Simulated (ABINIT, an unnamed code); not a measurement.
# A GW chain in ABINIT: CaH2O2 (C2), part 2 of 3

Wanted: ground state, empty states, screening and self-energy for CaH2O2 (C2).

ABINIT 10.8.3; LDA and many-body steps on it, plane waves. Known limits of the many-body steps: not at the basis limit; coarse k mesh.

So far. Step 2 (Ground state): The gap is indirect, with the least direct gap 0.05 eV higher.

### Step 3. Bands along the symmetry lines

Level of this step: DFT, LDA, plane waves, norm-conserving pseudopotentials (ABINIT).

The cheap functional maps the bands first; the places of the edges decide which points the dearer methods must see.

run.abi

```
acell 3*1.0 Angstrom
rprim 
  3.158491000000 -1.795717000000 0.000000000000
  3.158491000000 1.795717000000 -0.000000000000
  -0.632559000000 -0.000000000000 4.971124000000
ntypat 3
znucl 20 1 8
natom 5
typat 1 2 2 3 3
xred 
  0.945035000000 0.054965000000 0.000000000000
  0.146910000000 0.430865000000 0.583473000000
  0.569135000000 0.853090000000 0.416527000000
  0.254064000000 0.361237000000 0.769702000000
  0.638763000000 0.745936000000 0.230298000000
pp_dirpath "pseudos"
pseudos "Ca.upf, H.upf, O.upf"
ecut 36
iscf -2
irdden 1
kptopt 0
nkpt 76
kpt 
  0.00000000 0.00000000 0.00000000
  -0.04151460 0.04151460 0.00000000
  -0.08302921 0.08302921 0.00000000
  -0.12454381 0.12454381 0.00000000
  -0.16605841 0.16605841 0.00000000
  -0.20757302 0.20757302 0.00000000
  -0.24908762 0.24908762 0.00000000
  -0.29060223 0.29060223 0.00000000
  -0.33211683 0.33211683 0.00000000
  -0.66788317 -0.33211683 0.00000000
  -0.64689777 -0.35310223 0.00000000
  -0.62591238 -0.37408762 0.00000000
  -0.60492698 -0.39507302 0.00000000
  -0.58394159 -0.41605841 0.00000000
  -0.56295619 -0.43704381 0.00000000
  -0.54197079 -0.45802921 0.00000000
  -0.52098540 -0.47901460 0.00000000
  -0.50000000 -0.50000000 0.00000000
  -0.43750000 -0.43750000 0.00000000
  -0.37500000 -0.37500000 0.00000000
  -0.31250000 -0.31250000 0.00000000
  -0.25000000 -0.25000000 0.00000000
  -0.18750000 -0.18750000 0.00000000
  -0.12500000 -0.12500000 0.00000000
  -0.06250000 -0.06250000 0.00000000
  0.00000000 0.00000000 0.00000000
  -0.06250000 -0.06250000 0.06250000
  -0.12500000 -0.12500000 0.12500000
  -0.18750000 -0.18750000 0.18750000
  -0.25000000 -0.25000000 0.25000000
  -0.31250000 -0.31250000 0.31250000
  -0.37500000 -0.37500000 0.37500000
  -0.43750000 -0.43750000 0.43750000
  -0.50000000 -0.50000000 0.50000000
  -0.52261870 -0.47738130 0.50000000
  -0.54523741 -0.45476259 0.50000000
  -0.56785611 -0.43214389 0.50000000
  -0.59047481 -0.40952519 0.50000000
  -0.61309352 -0.38690648 0.50000000
  -0.63571222 -0.36428778 0.50000000
  -0.65833093 -0.34166907 0.50000000
  -0.68094963 -0.31905037 0.50000000
  -0.31905037 0.31905037 0.50000000
  -0.27916907 0.27916907 0.50000000
  -0.23928778 0.23928778 0.50000000
  -0.19940648 0.19940648 0.50000000
  -0.15952519 0.15952519 0.50000000
  -0.11964389 0.11964389 0.50000000
  -0.07976259 0.07976259 0.50000000
  -0.03988130 0.03988130 0.50000000
  0.00000000 0.00000000 0.50000000
  0.00000000 0.00000000 0.43750000
  0.00000000 0.00000000 0.37500000
  0.00000000 0.00000000 0.31250000
  0.00000000 0.00000000 0.25000000
  0.00000000 0.00000000 0.18750000
  0.00000000 0.00000000 0.12500000
  0.00000000 0.00000000 0.06250000
  0.00000000 0.00000000 0.00000000
  -0.50000000 0.00000000 0.50000000
  -0.43750000 0.00000000 0.43750000
  -0.37500000 0.00000000 0.37500000
  -0.31250000 0.00000000 0.31250000
  -0.25000000 0.00000000 0.25000000
  -0.18750000 0.00000000 0.18750000
  -0.12500000 0.00000000 0.12500000
  -0.06250000 0.00000000 0.06250000
  0.00000000 0.00000000 0.00000000
  -0.06250000 0.00000000 0.00000000
  -0.12500000 0.00000000 0.00000000
  -0.18750000 0.00000000 0.00000000
  -0.25000000 0.00000000 0.00000000
  -0.31250000 0.00000000 0.00000000
  -0.37500000 0.00000000 0.00000000
  -0.43750000 0.00000000 0.00000000
  -0.50000000 0.00000000 0.00000000
istwfk *1
nband 19
nbdbuf 2
tolwfr 1e-08
nstep 40
prtwf 0
prtvol 0
indata_prefix "in"
outdata_prefix "out"
tmpdata_prefix "tmp"
```

Run with:

```sh
> OMP_NUM_THREADS=1 mpirun -n 4 abinit run.abi > log
```

Numbers of over 12 decimals in the logs are rounded to 6 here.

The program printed:

```text
.Version 10.8.3 of ABINIT. v10.8.2 released Aug 2026.

 Symmetries : space group C2 (#  5); Bravais mC (1-face-center monocl.)
[... echo of the input left out ...]
== DATASET  1 ==================================================================
-   mpi_nproc: 4, omp_nthreads: 1 (-1 if OMP is not activated)

--- !DatasetInfo
iteration_state: {dtset: 1, }
dimensions: {natom: 5, nkpt: 76, mband: 19, nsppol: 1, nspinor: 1, nspden: 1, mpw: 3966, }
cutoff_energies: {ecut:  36.0, pawecutdg:  -1.0, }
electrons: {nelect:   2.40000000E+01, charge:   0.00000000E+00, occopt:   1.00000000E+00, tsmear:   1.00000000E-02, }

 Real(R)+Recip(G) space primitive vectors, cartesian coordinates (Bohr,Bohr^-1):
 R(1)=  5.9686830 -3.3934133  0.0000000  G(1)=  0.0837706 -0.1473443  0.0106595
 R(2)=  5.9686830  3.3934133  0.0000000  G(2)=  0.0837706  0.1473443  0.0106595
 R(3)= -1.1953633  0.0000000  9.3940629  G(3)=  0.0000000  0.0000000  0.1064502
 Unit cell volume ucvol=  3.8053861E+02 bohr^3
 Angles (23,13,12)=  9.62999696E+01  9.62999696E+01  5.92396100E+01 degrees

 getcut: wavevector=  0.0000  0.0000  0.0000  ngfft=  40  40  54
         ecut(hartree)=     36.000   => boxcut(ratio)=   2.11131

--- Pseudopotential description ------------------------------------------------
- Ca Generated using ONCVPSP code by D. R. Hamann
- 20.00000  10.00000  180309                  znucl, zion, pspdat
12 -1012 2 -1 1724                            pspcod,pspxc,lmax,lloc,mmax
     nproj     2     2     2
  pspatm : epsatm=   12.51424511
         --- l  ekb(1:nproj) -->
             0   10.026170    0.975458
             1    2.942990    0.445396
             2   -3.490458   -1.115963
 pspatm: atomic psp has been read  and splines computed

- H Generated using ONCVPSP code by D. R. Hamann
-  1.00000   1.00000  180309                  znucl, zion, pspdat
12 -1012 1 -1 1180                            pspcod,pspxc,lmax,lloc,mmax
     nproj     2     1     0
  pspatm : epsatm=    0.35439867
         --- l  ekb(1:nproj) -->
[...]
1   -0.275071
 pspatm: atomic psp has been read  and splines computed

- O Generated using ONCVPSP code by D. R. Hamann
-  8.00000   6.00000  201201                  znucl, zion, pspdat
12 -1012 2 -1 926                             pspcod,pspxc,lmax,lloc,mmax
     nproj     2     2     1
  pspatm : epsatm=    6.27558587
         --- l  ekb(1:nproj) -->
[...]
2   -1.033686
 pspatm: atomic psp has been read  and splines computed

--------------------------------------------------------------------------------

================================================================================
 prteigrs : about to open file out_EIG
 Non-SCF case, kpt    1 (  0.00000  0.00000  0.00000), residuals and eigenvalues=
  3.40E-09  2.03E-09  2.14E-09  4.86E-09  2.31E-09  4.28E-09  5.53E-09  3.77E-09
[...]
3.9000E-01
[...]
Non-SCF case, kpt   75 ( -0.43750  0.00000  0.00000), residuals and eigenvalues=
[...]
4.0667E-01
 Non-SCF case, kpt   76 ( -0.50000  0.00000  0.00000), residuals and eigenvalues=
[...]
-1.4237E-01 -1.3941E-01 -4.7669E-02 -1.9041E-02 -8.8469E-03 -3.6307E-03
  2.3880E-01  2.7677E-01  3.0113E-01  3.4338E-01  3.5416E-01  3.8483E-01
  4.0936E-01

--- !ResultsGS
iteration_state: {dtset: 1, }
comment   : Summary of ground state results
lattice_vectors:
- [  5.9686830,  -3.3934133,   0.0000000, ]
- [  5.9686830,   3.3934133,  -0.0000000, ]
- [ -1.1953633,  -0.0000000,   9.3940629, ]
lattice_lengths: [   6.86589,    6.86589,    9.46981, ]
lattice_angles: [ 96.300,  96.300,  59.240, ] # degrees, (23, 13, 12)
lattice_volume:   3.8053861E+02
convergence: {deltae:  0.000E+00, res2:  0.000E+00, residm:  9.963E-09, diffor:  0.000E+00, }
etotal    :  -7.30302069E+01
entropy   :   0.00000000E+00
fermie    :   1.58557734E-02
cartesian_stress_tensor: null
pressure_GPa: null
xred      :
- [  9.4504E-01,   5.4965E-02,   0.0000E+00, Ca]
- [  1.4691E-01,   4.3087E-01,   5.8347E-01,  H]
- [  5.6914E-01,   8.5309E-01,   4.1653E-01,  H]
- [  2.5406E-01,   3.6124E-01,   7.6970E-01,  O]
- [  6.3876E-01,   7.4594E-01,   2.3030E-01,  O]
cartesian_forces: null
force_length_stats: {min: null, max: null, mean: null, }

 Integrated electronic density in atomic spheres:
 ------------------------------------------------
 Atom  Sphere_radius  Integrated_density
[...]
================================================================================

 ----iterations are completed or convergence reached----

 Mean square residual over all n,k,spin=   54.786E-10; max=  99.630E-10
 reduced coordinates (array xred) for    5 atoms
[...]
cartesian coordinates (angstrom) at end:
    1      3.158491    -1.598314     0.000000
    2      1.455816     0.509903     2.900517
    3      4.228607     0.509903     2.070607
    4      1.456541     0.192452     3.826284
    5      4.227882     0.192452     1.144840
 length scales=  1.889726125908  1.889726125908  1.889726125908 bohr
              =  1.000000000000  1.000000000000  1.000000000000 angstroms
 prteigrs : about to open file out_EIG
 Eigenvalues (hartree) for nkpt=  76  k points:
 kpt#   1, nband= 19, wtk=  1.00000, kpt=  0.0000  0.0000  0.0000 (reduced coord)
[...]
kpt#   2, nband= 19, wtk=  1.00000, kpt= -0.0415  0.0415  0.0000 (reduced coord)
[...]
kpt#   3, nband= 19, wtk=  1.00000, kpt= -0.0830  0.0830  0.0000 (reduced coord)
[...]
kpt#  75, nband= 19, wtk=  1.00000, kpt= -0.4375  0.0000  0.0000 (reduced coord)
[...]
0.35942    0.38396    0.40667
 kpt#  76, nband= 19, wtk=  1.00000, kpt= -0.5000  0.0000  0.0000 (reduced coord)
  -1.33127   -0.66976   -0.64625   -0.64265   -0.59022   -0.56698   -0.14237   -0.13941
  -0.04767   -0.01904   -0.00885   -0.00363    0.23880    0.27677    0.30113    0.34338
   0.35416    0.38483    0.40936

== END DATASET(S) ==============================================================
================================================================================

 -outvars: echo values of variables after computation  --------
            nband          19
             nkpt          76
          spgroup           5
 [... the other variables as echoed above ...]

 Calculation completed.
```

This step gave:

```yaml
gap: 3.933 eV
k_of_the_valence_top: 0, 0, 0.5
k_of_the_conduction_bottom: 0, 0, 0
least_direct_gap: 3.987 eV
```

The gap is 3.933 eV, as in the run before at this level.

Electronic bands along the path, in eV, zero at the top of the highest filled band:

| point | band 9 | band 10 | band 11 | band 12 | band 13 | band 14 | band 15 | band 16 |
| --- | --- | --- | --- | --- | --- | --- | --- | --- |
| Γ | -0.97 | -0.93 | -0.08 | -0.05 | 3.93 | 7.48 | 7.71 | 7.82 |
| C | -1.44 | -1.21 | -1.10 | -0.25 | 6.58 | 7.11 | 7.22 | 8.73 |
| jump to C2 | -1.44 | -1.21 | -1.10 | -0.25 | 6.58 | 7.11 | 7.22 | 8.73 |
| Y2 | -1.92 | -0.64 | -0.62 | -0.60 | 5.84 | 7.10 | 7.16 | 8.95 |
| Γ | -0.97 | -0.93 | -0.08 | -0.05 | 3.93 | 7.48 | 7.71 | 7.82 |
| M2 | -1.29 | -1.18 | -0.76 | -0.33 | 6.55 | 7.50 | 8.28 | 8.30 |
| D | -1.10 | -1.08 | -0.87 | -0.66 | 7.51 | 7.57 | 7.93 | 8.43 |
| jump to D2 | -1.10 | -1.08 | -0.87 | -0.66 | 7.51 | 7.57 | 7.93 | 8.43 |
| A | -1.03 | -0.93 | -0.34 | 0.00 | 5.45 | 7.04 | 7.61 | 7.72 |
| Γ | -0.97 | -0.93 | -0.08 | -0.05 | 3.93 | 7.48 | 7.71 | 7.82 |
| jump to L2 | -1.27 | -0.88 | -0.72 | -0.37 | 6.53 | 7.33 | 7.79 | 8.77 |
| Γ | -0.97 | -0.93 | -0.08 | -0.05 | 3.93 | 7.48 | 7.71 | 7.82 |
| V2 | -1.73 | -0.95 | -0.67 | -0.53 | 6.07 | 7.10 | 7.76 | 8.91 |

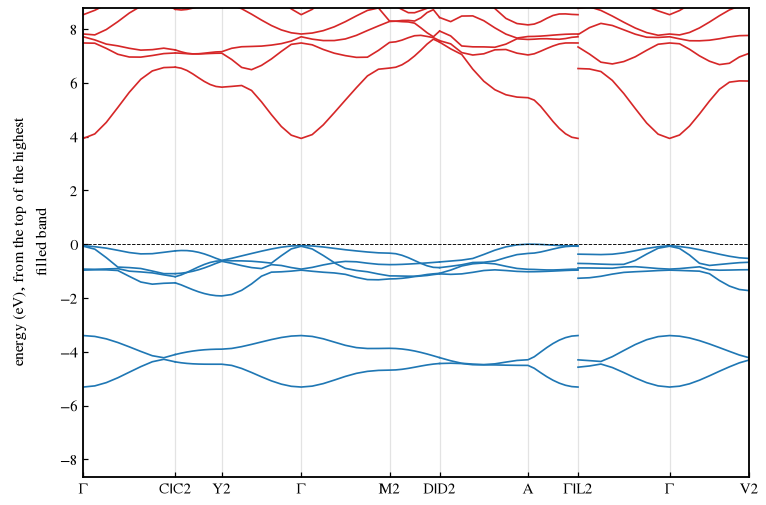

Electronic bands along the path; lines of filled and empty bands in two colours.

### Step 4. Empty states on the mesh, 4×4×2 mesh, 43 bands

The sums over transitions need many empty states on a uniform mesh; this step solves for them.

run.abi

```
acell 3*1.0 Angstrom
rprim 
  3.158491000000 -1.795717000000 0.000000000000
  3.158491000000 1.795717000000 -0.000000000000
  -0.632559000000 -0.000000000000 4.971124000000
ntypat 3
znucl 20 1 8
natom 5
typat 1 2 2 3 3
xred 
  0.945035000000 0.054965000000 0.000000000000
  0.146910000000 0.430865000000 0.583473000000
  0.569135000000 0.853090000000 0.416527000000
  0.254064000000 0.361237000000 0.769702000000
  0.638763000000 0.745936000000 0.230298000000
pp_dirpath "pseudos"
pseudos "Ca.upf, H.upf, O.upf"
ecut 36
ngkpt 4 4 2
nshiftk 1
shiftk 0 0 0
kptopt 1
chksymbreak 0
iscf -2
irdden 1
istwfk *1
nband 43
nbdbuf 4
tolwfr 1e-09
nstep 60
prtvol 0
indata_prefix "in"
outdata_prefix "out"
tmpdata_prefix "tmp"
```

The program printed:

```text
.Version 10.8.3 of ABINIT. v10.8.2 released Aug 2026.

 Symmetries : space group C2 (#  5); Bravais mC (1-face-center monocl.)
[... echo of the input left out ...]
== DATASET  1 ==================================================================
-   mpi_nproc: 4, omp_nthreads: 1 (-1 if OMP is not activated)

--- !DatasetInfo
iteration_state: {dtset: 1, }
dimensions: {natom: 5, nkpt: 14, mband: 43, nsppol: 1, nspinor: 1, nspden: 1, mpw: 3966, }
cutoff_energies: {ecut:  36.0, pawecutdg:  -1.0, }
electrons: {nelect:   2.40000000E+01, charge:   0.00000000E+00, occopt:   1.00000000E+00, tsmear:   1.00000000E-02, }

 Real(R)+Recip(G) space primitive vectors, cartesian coordinates (Bohr,Bohr^-1):
 R(1)=  5.9686830 -3.3934133  0.0000000  G(1)=  0.0837706 -0.1473443  0.0106595
 R(2)=  5.9686830  3.3934133  0.0000000  G(2)=  0.0837706  0.1473443  0.0106595
 R(3)= -1.1953633  0.0000000  9.3940629  G(3)=  0.0000000  0.0000000  0.1064502
 Unit cell volume ucvol=  3.8053861E+02 bohr^3
 Angles (23,13,12)=  9.62999696E+01  9.62999696E+01  5.92396100E+01 degrees

 getcut: wavevector=  0.0000  0.0000  0.0000  ngfft=  40  40  54
         ecut(hartree)=     36.000   => boxcut(ratio)=   2.11131

--- Pseudopotential description ------------------------------------------------
- Ca Generated using ONCVPSP code by D. R. Hamann
- 20.00000  10.00000  180309                  znucl, zion, pspdat
12 -1012 2 -1 1724                            pspcod,pspxc,lmax,lloc,mmax
     nproj     2     2     2
  pspatm : epsatm=   12.51424511
         --- l  ekb(1:nproj) -->
             0   10.026170    0.975458
             1    2.942990    0.445396
             2   -3.490458   -1.115963
 pspatm: atomic psp has been read  and splines computed

- H Generated using ONCVPSP code by D. R. Hamann
-  1.00000   1.00000  180309                  znucl, zion, pspdat
12 -1012 1 -1 1180                            pspcod,pspxc,lmax,lloc,mmax
     nproj     2     1     0
  pspatm : epsatm=    0.35439867
         --- l  ekb(1:nproj) -->
[...]
1   -0.275071
 pspatm: atomic psp has been read  and splines computed

- O Generated using ONCVPSP code by D. R. Hamann
-  8.00000   6.00000  201201                  znucl, zion, pspdat
12 -1012 2 -1 926                             pspcod,pspxc,lmax,lloc,mmax
     nproj     2     2     1
  pspatm : epsatm=    6.27558587
         --- l  ekb(1:nproj) -->
[...]
2   -1.033686
 pspatm: atomic psp has been read  and splines computed

--------------------------------------------------------------------------------

================================================================================
 prteigrs : about to open file out_EIG
 Non-SCF case, kpt    1 (  0.00000  0.00000  0.00000), residuals and eigenvalues=
  2.94E-10  8.61E-10  1.65E-10  6.02E-10  8.36E-10  4.12E-10  5.27E-10  2.16E-10
  2.93E-10  2.60E-10  5.28E-10  4.72E-10  2.40E-10  4.82E-10  6.66E-10  5.58E-10
  2.06E-10  4.08E-10  3.39E-10  2.48E-10  2.40E-10  1.19E-10  1.24E-10  9.66E-10
[...]
-1.3327E+00 -6.6068E-01 -6.3972E-01 -6.3966E-01 -6.0512E-01 -5.6371E-01
 -1.7938E-01 -1.0903E-01 -1.9616E-02 -1.8206E-02  1.3050E-02  1.3865E-02
  1.6039E-01  2.9081E-01  2.9932E-01  3.0308E-01  3.2950E-01  3.6480E-01
  3.7061E-01  4.6606E-01  5.5112E-01  5.8137E-01  5.9177E-01  6.1384E-01
  6.7262E-01  6.9432E-01  7.4473E-01  7.9549E-01  8.1395E-01  8.2087E-01
  8.7019E-01  8.9490E-01  9.7456E-01  9.8796E-01  9.9538E-01  1.0334E+00
  1.0336E+00  1.0930E+00  1.1464E+00  1.1557E+00  1.2026E+00  1.2939E+00
  1.3308E+00
 prteigrs : prtvol=0 or 1, do not print more k-points.

--- !ResultsGS
iteration_state: {dtset: 1, }
comment   : Summary of ground state results
lattice_vectors:
- [  5.9686830,  -3.3934133,   0.0000000, ]
- [  5.9686830,   3.3934133,  -0.0000000, ]
- [ -1.1953633,  -0.0000000,   9.3940629, ]
lattice_lengths: [   6.86589,    6.86589,    9.46981, ]
lattice_angles: [ 96.300,  96.300,  59.240, ] # degrees, (23, 13, 12)
lattice_volume:   3.8053861E+02
convergence: {deltae:  0.000E+00, res2:  0.000E+00, residm:  9.953E-10, diffor:  0.000E+00, }
etotal    :  -7.30302069E+01
entropy   :   0.00000000E+00
fermie    :   1.58557734E-02
cartesian_stress_tensor: null
pressure_GPa: null
xred      :
- [  9.4504E-01,   5.4965E-02,   0.0000E+00, Ca]
- [  1.4691E-01,   4.3087E-01,   5.8347E-01,  H]
- [  5.6914E-01,   8.5309E-01,   4.1653E-01,  H]
- [  2.5406E-01,   3.6124E-01,   7.6970E-01,  O]
- [  6.3876E-01,   7.4594E-01,   2.3030E-01,  O]
cartesian_forces: null
force_length_stats: {min: null, max: null, mean: null, }

 Integrated electronic density in atomic spheres:
 ------------------------------------------------
 Atom  Sphere_radius  Integrated_density
[...]
================================================================================

 ----iterations are completed or convergence reached----

 Mean square residual over all n,k,spin=   46.939E-11; max=  99.527E-11
 reduced coordinates (array xred) for    5 atoms
[...]
0.638763000000      0.745936000000      0.230298000000

 cartesian coordinates (angstrom) at end:
    1      3.158491    -1.598314     0.000000
    2      1.455816     0.509903     2.900517
    3      4.228607     0.509903     2.070607
    4      1.456541     0.192452     3.826284
    5      4.227882     0.192452     1.144840
 length scales=  1.889726125908  1.889726125908  1.889726125908 bohr
              =  1.000000000000  1.000000000000  1.000000000000 angstroms
 prteigrs : about to open file out_EIG
 Eigenvalues (hartree) for nkpt=  14  k points:
 kpt#   1, nband= 43, wtk=  0.03125, kpt=  0.0000  0.0000  0.0000 (reduced coord)
[...]
0.67262    0.69432    0.74473    0.79549    0.81395    0.82087    0.87019    0.89490
   0.97456    0.98796    0.99538    1.03339    1.03364    1.09302    1.14636    1.15565
   1.20255    1.29392    1.33079
 prteigrs : prtvol=0 or 1, do not print more k-points.

== END DATASET(S) ==============================================================
================================================================================

 -outvars: echo values of variables after computation  --------
            nband          43
             nkpt          14
          spgroup           5
 [... the other variables as echoed above ...]

 Calculation completed.
```

This step gave:

| Quantity | Value |
| --- | --- |
| gap | 3.933 eV |
| k of the valence top | 0, 0, 0.5 |
| k of the conduction bottom | 0, 0, 0 |
| least direct gap | 3.987 eV |
| k points computed | 14 |
| lowest point of the top converged band, above the valence top | 30.02 eV |

On this mesh the gap is 3.933 eV.

[end of part 2 of 3]

[Paths, hosts, dates, memory and timing lines, banners, echoed tables and standing remarks are left out of the program output.]

[Logs are printed without paths, hosts, clocks, repeated set-up lines and the standing remarks that a program may print on its own settings, such as how far it seeks lower states.]

[Runs of the session that timed out or met a known fault of the program may be left out.]

[Hosts, paths, dates, database ids (printed as entryN), source tags and the programs' standing remarks are cut or masked in the printed files.]

[G0W0 gaps are taken among the corrected bands and points alone; a level outside them can change the order at an edge.]

[Where the unnamed code stands beside ABINIT at settings called matched, ABINIT's density can come from a denser mesh and the files from another edition; pairs whose starting gaps differed by over 0.03 eV were left out, so agreement reads better than it is.]
